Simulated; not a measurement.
**Single-point calculation, with input and output: CH3LiN (charge −1)**

The run: single-point calculation of CH3LiN, charge −1. Method and program: RKS PBE0-D4/def2-TZVPPD.

The geometry comes from this level: PBE0-D4/def2-TZVPD.

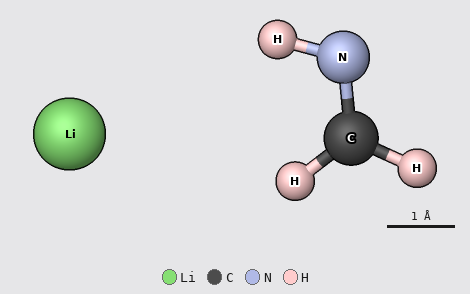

The structure (ball-and-stick view, seen at a tilt). Sticks mark near contacts. Bond lengths as drawn: C–H 1.09 to 1.10 Å, C–N 1.26 Å and H–N 1.03 Å.

The input
```yaml
crystal:
  periodic: [false, false, false]
  atoms:
    - {symbol: Li, position_ang: [-3.360401, 0.108852, -0.745318]}
    - {symbol: C, position_ang: [0.682460, -0.879804, 0.261339]}
    - {symbol: N, position_ang: [0.979306, 0.220127, -0.279184]}
    - {symbol: H, position_ang: [-0.343210, -1.264172, 0.339030]}
    - {symbol: H, position_ang: [0.121128, 0.672775, -0.620186]}
    - {symbol: H, position_ang: [1.482410, -1.496880, 0.682291]}
basis:
  gaussian: {orbitals: "def2-TZVPPD.json"}
total_charge: -1
hamiltonian: {xc: pbe0, dispersion: d4}
output: {orbitals: {seedname: orbitals}}
```

Run on 2 threads of Arm Neoverse V2, 95 GiB of memory available, shared host.

Launch command:
```bash
dft run in.yaml --threads 2 --pin off --events-out ev --progress --plain --max-ram 4352MiB
```

The program's output
```
Functional definition: PBE0
  name "PBE0"
  cite "Adamo & Barone, J. Chem. Phys. 110, 6158 (1999) doi:10.1063/1.478522"
  cite "Perdew, Burke & Ernzerhof, Phys. Rev. Lett. 77, 3865 (1996) doi:10.1103/PhysRevLett.77.3865"
  parent pbe
  parameter a = 0.25
  parameter kappa = 0.804
  parameter beta = 0.06672455060314922
  exchange = (1 - a)*pbe_x(kappa = kappa, mu = beta*pi^2/3) + a*exact_x
  correlation = pbe_c(beta = beta)
686 factors; their error is unknown
mean field evaluation 1: about -2775.8371 eV, gradient 9.6e0 eV
mean field evaluation 2: about -2776.3696 eV, gradient 6.4e0 eV
mean field evaluation 4: about -2776.6816 eV, gradient 1.2e0 eV
mean field evaluation 8: about -2776.6846 eV, gradient 5.3e-2 eV
mean field -2776.68457313 eV, -102.0412759583 hartree, gradient 2.3e-5 eV, S^2 0.000000; 0 other end points of the search recorded, 0 dependent functions left out
reference -2776.68460350 eV, -102.0412770741 hartree; 10, 10 occupied and 137, 137 virtual orbitals, 686 factors
Total energy: -2776.78687932 eV, -102.0450356414 hartree
```

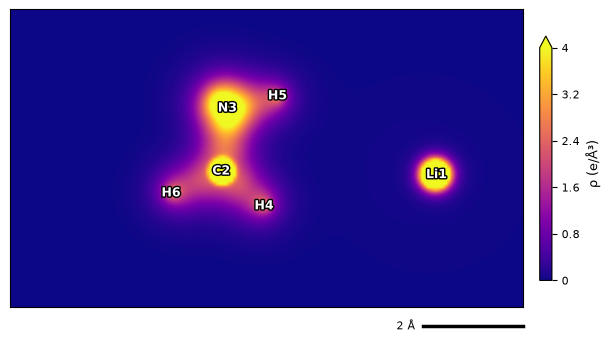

Electron density on the molecular plane. Li1···H4 (3.49 Å): ρ at the midpoint is about 0.02 e/Å³, with its minimum of 0.02 e/Å³ about 2.0 Å from Li (a non-bonded, intermolecular contact). N–H (1.03 Å): ρ is about 2.9 e/Å³ halfway, with its minimum of 2.3 e/Å³ about 0.8 Å from N. C–H (1.09 Å): ρ at the midpoint is about 2 e/Å³.

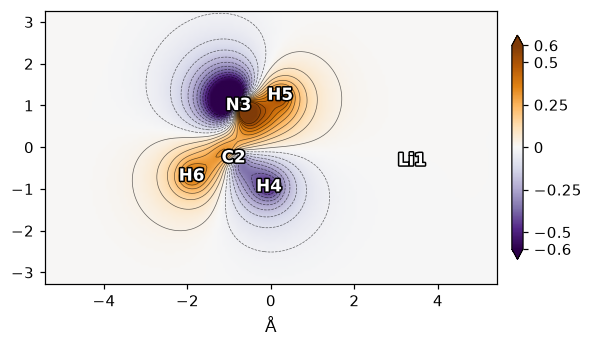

The HOMO−1 on the molecular plane (values in Å⁻³ᐟ²; the overall sign is arbitrary). Its energy is −4.58 eV.

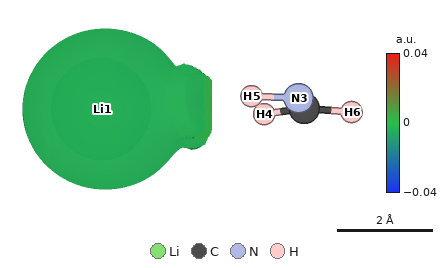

Non-covalent interaction (NCI) plot: the surface where the reduced density gradient is 0.5, for densities under 0.05 a.u., coloured by sign(λ₂)ρ; seen from the side. Broad surface: weak, van der Waals-like contact (green).

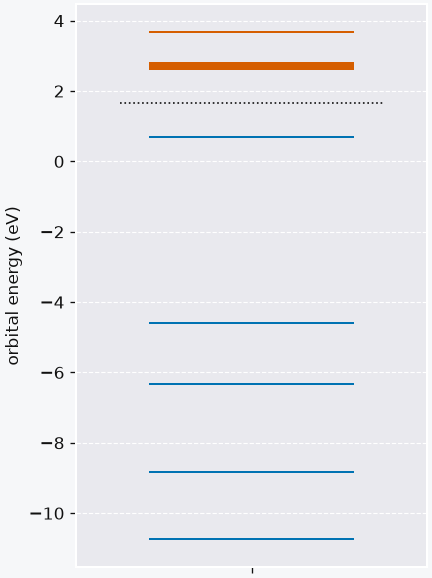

Orbital energies near the frontier; the dotted line parts filled from empty levels, and levels within 0.02 eV of each other stand side by side. Highest filled 0.71 eV, lowest empty 2.64 eV, 1.93 eV apart.

Summary

```json
{"quantity": "outcome", "value": "converged"}
{"quantity": "total energy", "value": "−2776.7869 eV"}
{"quantity": "mean-field energy", "value": "−2776.6846 eV"}
{"quantity": "dispersion energy", "value": "−0.1023 eV"}
{"quantity": "SCF solution under orbital rotations", "value": "stable"}
{"quantity": "HOMO", "value": "0.71 eV"}
{"quantity": "LUMO", "value": "2.64 eV"}
{"quantity": "wall time", "value": "1.4 s (CPU time 2.5 s)"}
{"quantity": "peak memory", "value": "0.19 GiB"}
```

Remarks

The highest filled orbital lies above zero: either the extra electron isn't bound at this level, or the self-interaction error of the functional lifts the level.
